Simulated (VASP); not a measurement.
# CoSi: pressure against volume, fitted and tested on a withheld row

The database entry behind the starting cell differs from later determinations by our own check (0.1 to 0.3 % short, probably kX units), so it need not match the best structure at ambient conditions.

System: CoSi, 4 Co and 4 Si in the cell, space group P2_13. From the study “CoSi: structure and properties in VASP”.

Method: r2SCAN, spin-polarised from a ferromagnetic start; plane waves and PAW (Co, Si) (VASP 6.6.1). Settings shared by all rows: PAW datasets (Co, Si), PAW release PBE 64, 5×5×5 k-mesh, ENCUT 400 eV, ISMEAR 0, SIGMA 0.05 eV, starting moments 2 2 2 2 0 0 0 0 μB. Only the typed magnetic starts were tried, so the magnetic ground state may differ and with it the other results. No search among competing phases was made, and a listed structure need not be the one stable at ambient conditions. All values are for a static lattice at zero temperature.

Each row is one run; the cell is scaled evenly and the fractional positions agree within 0.0002.

The table, with one value held back:

```
volume (Å³/atom)  pressure (GPa)
          9.8863               ?
          10.097           11.25
          10.307            5.28
          10.517           -0.07
          10.728           -4.85
          10.938           -9.11
          11.148          -12.92
```

What pressure should the row at volume = 9.8863 Å³/atom hold? Fit a suitable law to the other rows.

**Law.** The bulk modulus is B = −dP/d ln V, and it changes with volume, so the pressure is fitted as a parabola in u = ln(V/10.517). In symbols, P = c0 + c1 u + c2 u², with pressure in GPa.

**Fit.** Least squares on 6 rows gives c0 = -0.05116, c1 = -253.735 and c2 = 569.356.

```
volume (Å³/atom)          u  computed      fit  computed − fit
          10.097  -0.040755     11.25   11.235           0.015
          10.307   -0.02017      5.28    5.298          -0.018
          10.517          0     -0.07   -0.051          -0.019
          10.728   0.019864     -4.85   -4.867           0.017
          10.938    0.03925     -9.11   -9.133           0.023
          11.148   0.058267    -12.92  -12.903          -0.017
```

At V = 10.517, where u = 0, the slope gives B = −dP/d ln V = 254 GPa. The fit crosses zero pressure at u = -2.0e-4, V = 10.51 Å³/atom.

**Prediction.** At volume = 9.8863 Å³/atom, u = -0.061843, so the law predicts 17.818 GPa. The computed value is 17.93 GPa, 0.112 above the prediction (0.6 % of it). The row lies beyond the fitted rows, so this is an extrapolation. The miss is 6.1 times the rms residual of the fit, 0.018.

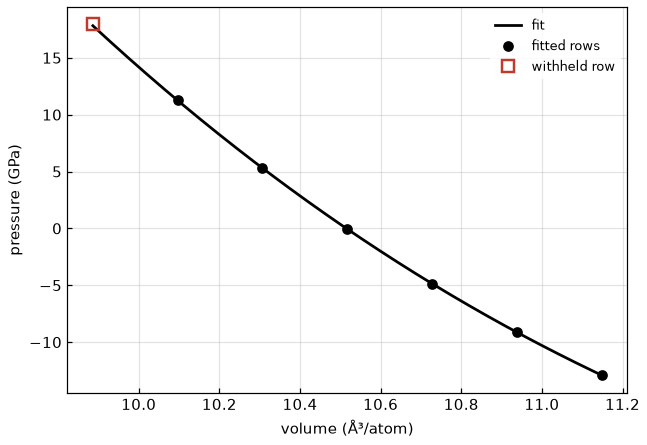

The rows, the fitted law and the withheld row.

Measured cost of this study's runs, whether or not they are used above (VASP, SCF, r2SCAN, spin-polarised, CoSi, 8 atoms, k-mesh 5×5×5, cutoff 400 eV): 7 runs, 58 to 84 s each, on 4 MPI ranks of Intel Xeon Platinum 8375C at 2.90GHz (Ice Lake), shared host.

[Lines on the potential files, build, host, timing and source positions are cut from VASP's logs without a mark.]

[Logs are printed without paths, hosts, clocks, repeated set-up lines and the standing remarks that a program may print on its own settings, such as how far it seeks lower states.]

[Hosts, paths, dates, database ids (printed as entryN), source tags and the programs' standing remarks are cut or masked in the printed files.]

[A measured line is paired with the nearest computed mode of its activity, which favours agreement.]

[In band tables of VASP the shares of atoms and orbitals are scaled to a sum of 1 inside the atoms' spheres.]
